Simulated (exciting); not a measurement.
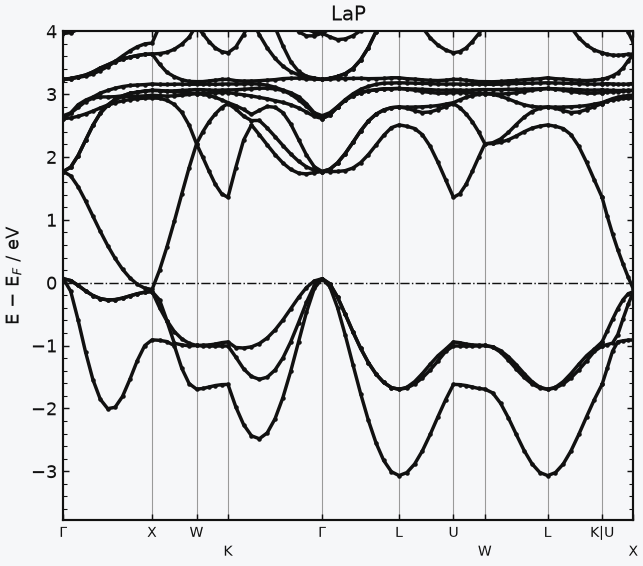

Band structure. Energies are counted from the Fermi level.

Q: What lattice type does the k path imply?

A: A face-centred cubic lattice: the path Γ–X–W–K–Γ–L–U–W–L–K|U–X runs through the special points of its Brillouin zone.

This input was run:

```xml
<input>
  <title>LaP</title>
  <structure speciespath="./" tshift="false">
    <crystal scale="1">
      <basevect>0.000000000000 5.692799950435 5.692799950435</basevect>
      <basevect>5.692799950435 0.000000000000 5.692799950435</basevect>
      <basevect>5.692799950435 5.692799950435 0.000000000000</basevect>
    </crystal>
    <species speciesfile="La.xml" rmt="2.3">
      <atom coord="0.000000000000 0.000000000000 0.000000000000"/>
    </species>
    <species speciesfile="P.xml" rmt="2">
      <atom coord="0.500000000000 0.500000000000 0.500000000000"/>
    </species>
  </structure>
  <groundstate do="fromscratch" ngridk="8 8 8" rgkmax="8.3" gmaxvr="14" lmaxapw="10" lmaxmat="10" lmaxvr="8" xctype="GGA_PBE" stype="Fermi Dirac" swidth="0.00183747" nempty="16" ValenceRelativity="iora*" epsengy="1e-05" epspot="1e-05" maxscl="60" outputlevel="normal"/>
  <properties>
    <bandstructure>
      <plot1d>
        <path steps="80">
          <point coord="0 0 0" label="G"/>
          <point coord="0.5 0 0.5" label="X"/>
          <point coord="0.5 0.25 0.75" label="W"/>
          <point coord="0.375 0.375 0.75" label="K"/>
          <point coord="0 0 0" label="G"/>
          <point coord="0.5 0.5 0.5" label="L"/>
          <point coord="0.625 0.25 0.625" label="U"/>
          <point coord="0.5 0.25 0.75" label="W"/>
          <point coord="0.5 0.5 0.5" label="L"/>
          <point coord="0.375 0.375 0.75" label="K" breakafter="true"/>
          <point coord="0.625 0.25 0.625" label="U"/>
          <point coord="0.5 0 0.5" label="X"/>
        </path>
      </plot1d>
    </bandstructure>
    <dos nwdos="300" winddos="-0.6 0.5" inttype="tetra" ngrdos="100" nsmdos="0"/>
    <chargedensityplot>
      <plot3d>
        <box grid="22 22 22">
          <origin coord="0 0 0"/>
          <point coord="1 0 0"/>
          <point coord="0 1 0"/>
          <point coord="0 0 1"/>
        </box>
      </plot3d>
    </chargedensityplot>
    <elfplot>
      <plot3d>
        <box grid="22 22 22">
          <origin coord="0 0 0"/>
          <point coord="1 0 0"/>
          <point coord="0 1 0"/>
          <point coord="0 0 1"/>
        </box>
      </plot3d>
    </elfplot>
    <exccplot>
      <plot3d>
        <box grid="22 22 22">
          <origin coord="0 0 0"/>
          <point coord="1 0 0"/>
          <point coord="0 1 0"/>
          <point coord="0 0 1"/>
        </box>
      </plot3d>
    </exccplot>
  </properties>
</input>
```

System: rocksalt LaP, space group Fm-3m (No. 225), 2 atoms in the primitive cell.

Method: PBE, all-electron LAPW+lo, shipped species files, valence relativity iora*, no spin polarisation, no spin-orbit coupling, 8×8×8 k mesh, Fermi-Dirac smearing of 0.05 eV (exciting sodium).

Q: Does this material conduct, going by its bands?

A: A metal: bands cross the Fermi level along this path.

Q: On which lines of the path do bands cross the Fermi level?

A: Bands cross the Fermi level on Γ–X, X–W, K–Γ, Γ–L and U–X, and not on W–K, L–U, U–W, W–L and L–K.

Spin-orbit coupling is left out, which matters for La. The bands overlap only a little at an even electron count, and semilocal functionals can close small gaps, so the real material need not be a metal. Bands are joined in order of energy, so crossings between the computed points show as kinks or gaps.

Timing: the PBE band structure behind this (2 atoms in its input) took 2.3 min (wall time) on one thread of Arm Neoverse V2. Command: `OMP_NUM_THREADS=1 exciting_smp`. The host was shared with other jobs.
